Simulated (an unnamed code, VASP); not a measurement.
# Cross-check of CuO (Tenorite) between VASP and the unnamed code

One calculation is typed for both programs; each brings its own data sets and cutoff. How far apart do they land?

Main program and level: unnamed code; plane waves, with VASP 6.6.1 beside it; band structure at LDA.

## Step 1: The structure

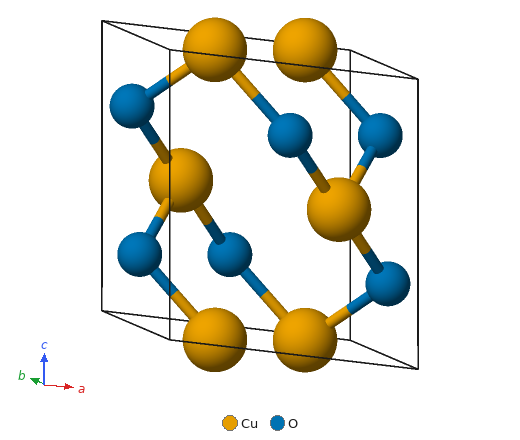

The cell as given, slightly off an axis (copper orange, oxygen blue). This picture shows the conventional cell, with its axes. Some periodic images of atoms are drawn too.

## Step 2: VASP: band structure, LDA

Levels along a path test the potential and the projectors away from the mesh points.

Lines of VASP's logs that name or quote its potential files are left out.

File INCAR:

```
SYSTEM = CuO
PREC = Accurate
ENCUT = 440
EDIFF = 1E-08
NELM = 100
ISMEAR = 0
SIGMA = 0.01
LREAL = .FALSE.
ALGO = Normal
GGA = CA
NBANDS = 23
LASPH = .TRUE.
LORBIT = 11
LWAVE = .TRUE.
LCHARG = .FALSE.
KPAR = 8
```

File POSCAR:

```
CuO
1.0
    2.3418500000     -1.7113000000      0.0000000000
    2.3418500000      1.7113000000      0.0000000000
   -0.8500274268      0.0000000000      5.0578693947
Cu O
2 2
Direct
    0.5000000000      0.0000000000      0.5000000000
    0.0000000000      0.5000000000      0.0000000000
    0.4436980452      0.5563019548      0.7500000000
    0.5563019548      0.4436980452      0.2500000000
```

File KPOINTS:

```
Automatic mesh
0
Gamma
8 8 6
0 0 0
```

File KPOINTS_OPT:

```
Line mode
12
Line-mode
Reciprocal
  0.00000000   0.00000000   0.00000000 GAMMA
 -0.50000000  -0.50000000   0.00000000 Y

 -0.50000000  -0.50000000   0.00000000 Y
 -0.52478477  -0.52478477   0.32750988 F

 -0.52478477  -0.52478477   0.32750988 F
 -0.50000000  -0.50000000   0.50000000 L

 -0.50000000  -0.50000000   0.50000000 L
 -0.63350759  -0.36649241   0.50000000 I

 -0.36649241   0.36649241   0.50000000 I1
  0.00000000   0.00000000   0.50000000 Z

  0.00000000   0.00000000   0.50000000 Z
 -0.47521523  -0.47521523   0.67249012 F1

 -0.50000000  -0.50000000   0.00000000 Y
 -0.61273163  -0.38726837   0.00000000 X1

 -0.38726837   0.38726837   0.00000000 X
  0.00000000   0.00000000   0.00000000 GAMMA

  0.00000000   0.00000000   0.00000000 GAMMA
 -0.50000000   0.00000000   0.00000000 N

 -0.50000000   0.00000000   0.50000000 M
  0.00000000   0.00000000   0.00000000 GAMMA
```

Potentials, in the order of the species: Cu_GW and O_GW (LDA family, release 64).

The run is started by

```bash
mpirun -np 8 vasp_std
```

Numbers of over 12 decimals in the logs are rounded to 6 here.

Output:

```text
[banner, memory and clock lines left out]
running    8 mpi-ranks, on    1 nodes
 distrk:  each k-point on    1 cores,    8 groups
 distr:  one band on    1 cores,    1 groups

 POSCAR found type information on POSCAR CuO
 POSCAR found :  2 types and       4 ions
|                                                                             |
|           W    W    AA    RRRRR   N    N  II  N    N   GGGG   !!!           |
|           W    W   A  A   R    R  NN   N  II  NN   N  G    G  !!!           |
|           W    W  A    A  R    R  N N  N  II  N N  N  G       !!!           |
|           W WW W  AAAAAA  RRRRR   N  N N  II  N  N N  G  GGG   !            |
|           WW  WW  A    A  R   R   N   NN  II  N   NN  G    G                |
|           W    W  A    A  R    R  N    N  II  N    N   GGGG   !!!           |
|                                                                             |
|     For optimal performance we recommend to set                             |
|       NCORE = 2 up to number-of-cores-per-socket                            |
|     NCORE specifies how many cores store one orbital (NPAR=cpu/NCORE).      |
|     This setting can greatly improve the performance of VASP for DFT.       |
|     The default, NCORE=1 might be grossly inefficient on modern             |
|     multi-core architectures or massively parallel machines. Do your        |
|     Unfortunately you need to use the default for GW and RPA                |
|     calculations (for HF NCORE is supported but not extensively tested      |
|     yet).                                                                   |
|                                                                             |

 LDA part: xc-table for (Slater(with rela. corr.)+CA(PZ))
 , standard interpolation
 POSCAR, INCAR and KPOINTS ok, starting setup
 FFT: planning ... GRIDC
 FFT: planning ... GRID_SOFT
 FFT: planning ... GRID
 WAVECAR not read
 entering main loop
       N       E                     dE             d eps       ncg     rms          rms(c)
DAV:   1     0.350800683590E+03    0.35080E+03   -0.16989E+04  5300   0.151E+03
DAV:   2    -0.176550926345E+01   -0.35257E+03   -0.33009E+03  5818   0.536E+02
DAV:   3    -0.282743367069E+02   -0.26509E+02   -0.25534E+02  6613   0.162E+02
DAV:   4    -0.292583020625E+02   -0.98397E+00   -0.98197E+00  7239   0.373E+01
DAV:   5    -0.292808647544E+02   -0.22563E-01   -0.22558E-01  6917   0.463E+00    0.200E+01
DAV:   6    -0.272708433118E+02    0.20100E+01   -0.48139E+01  7151   0.133E+02    0.423E+01
DAV:   7    -0.236981500438E+02    0.35727E+01   -0.75351E+00  5616   0.749E+01    0.145E+01
DAV:   8    -0.233201625004E+02    0.37799E+00   -0.29621E+00  8412   0.339E+01    0.504E+00
DAV:   9    -0.232814106185E+02    0.38752E-01   -0.20698E-01  7268   0.691E+00    0.766E-01
DAV:  10    -0.232821492130E+02   -0.73859E-03   -0.15318E-02  6571   0.167E+00    0.451E-01
DAV:  11    -0.232818084408E+02    0.34077E-03   -0.18685E-03  6948   0.758E-01    0.294E-01
DAV:  12    -0.232817415549E+02    0.66886E-04   -0.30902E-04  6588   0.457E-01    0.157E-01
DAV:  13    -0.232816720602E+02    0.69495E-04   -0.13020E-04  7945   0.239E-01    0.344E-02
DAV:  14    -0.232816736901E+02   -0.16298E-05   -0.26696E-05  5752   0.579E-02    0.305E-02
DAV:  15    -0.232816735184E+02    0.17167E-06   -0.89505E-07  7848   0.139E-02    0.131E-02
DAV:  16    -0.232816733834E+02    0.13494E-06   -0.51268E-07  8375   0.962E-03    0.309E-03
DAV:  17    -0.232816733799E+02    0.35748E-08   -0.28398E-08  5073   0.242E-03
   1 F= -.23281673E+02 E0= -.23281512E+02  d E =-.323597E-03
 Start KPOINTS_OPT (optional k-point list driver)
k-point batch [1-114\120]
       N       E                     dE             ncg
DAV:   1     0.365637552738E+05   -0.86851E+05     5268
DAV:   2    -0.157544554977E+04   -0.38139E+05     5874
DAV:   3    -0.424156072406E+04   -0.26661E+04     6642
DAV:   4    -0.433233311338E+04   -0.90772E+02     7238
DAV:   5    -0.433401605361E+04   -0.16829E+01     6723
DAV:   6    -0.433410756058E+04   -0.91507E-01     7683
DAV:   7    -0.433410807962E+04   -0.51905E-03     6780
DAV:   8    -0.433410808991E+04   -0.10287E-04     7718
DAV:   9    -0.433410808998E+04   -0.75505E-07     5104
DAV:  10    -0.433410808999E+04   -0.71150E-08     4400
k-point batch [115-120\120]
       N       E                     dE             ncg
DAV:   1     0.122414086349E+06    0.10922E+04      276
DAV:   2     0.120296810257E+06   -0.21173E+04      326
DAV:   3     0.120160574015E+06   -0.13624E+03      325
DAV:   4     0.120156779392E+06   -0.37946E+01      380
DAV:   5     0.120156695285E+06   -0.84107E-01      333
DAV:   6     0.120156690119E+06   -0.51663E-02      434
DAV:   7     0.120156690096E+06   -0.23239E-04      333
DAV:   8     0.120156690095E+06   -0.41840E-06      403
DAV:   9     0.120156690095E+06   -0.34488E-08      247
 writing wavefunctions
```

Hardware: 8 MPI ranks of Intel Xeon 6975P-C (Granite Rapids), shared host.

From OUTCAR (step 2):

```text
ion  position               nearest neighbor table
   1  0.500  0.000  0.500-   3 1.90   4 1.90   4 1.99   3 1.99
   2  0.000  0.500  0.000-   4 1.90   3 1.90   4 1.99   3 1.99
   3  0.444  0.556  0.750-   2 1.90   1 1.90   2 1.99   1 1.99
   4  0.556  0.444  0.250-   1 1.90   2 1.90   2 1.99   1 1.99

  LATTYP: Found a base centered monoclinic cell.
 ALAT       =     4.6837000000
 B/A-ratio  =     0.7307470589
 C/A-ratio  =     1.0950317057
 COS(beta)  =    -0.1657361228

 Subroutine GETGRP returns: Found  4 space group operations
 (whereof  2 operations were pure point group operations)

The static configuration has the point symmetry S_2 .
 The point group associated with its full space group is C_2h.

 Found    114 irreducible k-points:

   k-points           NKPTS =    114   k-points in BZ     NKDIM =    114   number of bands    NBANDS=     23

   dimension x,y,z NGX =    20 NGY =   20 NGZ =   36
   dimension x,y,z NGXF=    40 NGYF=   40 NGZF=   72

   ENCUT  =  440.0 eV  32.34 Ry    5.69 a.u.   4.96  4.96  8.77*2*pi/ulx,y,z

   NELECT =      34.0000    total number of electrons

 k-points in reciprocal lattice and weights: Automatic mesh
   0.00000000  0.00000000  0.00000000       0.003
   0.12500000 -0.00000000 -0.00000000       0.010
   0.25000000 -0.00000000 -0.00000000       0.010
   0.37500000 -0.00000000  0.00000000       0.010
   0.50000000 -0.00000000 -0.00000000       0.005
   0.12500000  0.12500000 -0.00000000       0.005
   0.25000000  0.12500000  0.00000000       0.010
   0.37500000  0.12500000 -0.00000000       0.010
   0.50000000  0.12500000  0.00000000       0.010
[...]
-0.37500000  0.37500000  0.50000000       0.005
   0.50000000  0.50000000  0.50000000       0.003

 average (electrostatic) potential at core
       1 -55.9694       2 -55.9694       3 -72.8972       4 -72.8972

 E-fermi :   4.1208

 k-point     1 :       0.0000    0.0000    0.0000
  band No.  band energies     occupation
    ...
     12       1.4905      2.00000
     13       1.6319      2.00000
     14       1.7829      2.00000
     15       1.8751      2.00000
     16       2.4022      2.00000
     17       4.3341      0.00000
     18       5.0710      0.00000
     19       5.9240      0.00000
     20      10.1757      0.00000
     21      12.0996      0.00000
    ...

 k-point     2 :       0.1250   -0.0000   -0.0000
  band No.  band energies     occupation
    ...
     12       1.6762      2.00000
     13       1.8093      2.00000
     14       1.9165      2.00000
     15       1.9485      2.00000
     16       2.4193      2.00000
     17       4.2024      0.00000
     18       4.9322      0.00000
     19       6.4781      0.00000
     20      10.8329      0.00000
     21      11.6814      0.00000
    ...

 k-point     3 :       0.2500   -0.0000   -0.0000
  band No.  band energies     occupation
    ...
     13       1.8358      2.00000
     14       2.1965      2.00000
     15       2.2358      2.00000
     16       2.4506      2.00000
     17       4.0626      2.00000
     18       4.7270      0.00000
     19       7.7083      0.00000
     20      10.5568      0.00000
     21      12.2885      0.00000
     22      13.9948      0.00000
    ...

  Total       -3.3533615     -1.6173807     -3.0754834      0.0000000      0.0000000      0.7573863
  in kB     -132.5281477    -63.9204782   -121.5461312      0.0000000      0.0000000     29.9326521
  external PRESSURE =    -105.9982524 kB  Pullay stress =       0.0000000 kB

  energy-cutoff  :      440.00
  volume of cell :       40.54
      direct lattice vectors                 reciprocal lattice vectors
     2.341850000 -1.711300000  0.000000000     0.213506416 -0.292175539  0.035881968
     2.341850000  1.711300000  0.000000000     0.213506416  0.292175539  0.035881968
    -0.850027427  0.000000000  5.057869395     0.000000000  0.000000000  0.197711709

 POSITION                                       TOTAL-FORCE (eV/Angst)
 -----------------------------------------------------------------------------------
      0.74591     -0.85565      2.52893        -0.000000      0.000000      0.000000
      1.17092      0.85565      0.00000        -0.000000      0.000000      0.000000
      1.70433      0.19270      3.79340        -0.000000     -0.028175      0.000000
      2.12934     -0.19270      1.26447         0.000000      0.028175      0.000000
 -----------------------------------------------------------------------------------
    total drift:                                0.000000      0.000000      0.000000

  FREE ENERGIE OF THE ION-ELECTRON SYSTEM (eV)
  ---------------------------------------------------
  free  energy   TOTEN  =       -23.2816733799 eV

  energy  without entropy=      -23.2813497825  energy(sigma->0) =      -23.28151158

 total charge
# of ion       s       p       d       f       tot
--------------------------------------------------
    1        0.394   0.404   9.051   0.024   9.872
    2        0.394   0.404   9.051   0.024   9.872
    3        1.553   3.332   0.000   0.000   4.885
    4        1.553   3.332   0.000   0.000   4.885
--------------------------------------------------
tot          3.893   7.473  18.102   0.048  29.515

[... 3 further parts left out ...]
```

The run ends at a pressure of -10.60 GPa, with forces up to 0.028 eV/Å.

(Continued in part 2 of 2.)

[Lines on the potential files, build, host, timing and source positions are cut from VASP's logs without a mark.]

[Logs are printed without paths, hosts, clocks, repeated set-up lines and the standing remarks that a program may print on its own settings, such as how far it seeks lower states.]

[Hosts, paths, dates, database ids (printed as entryN), source tags and the programs' standing remarks are cut or masked in the printed files.]
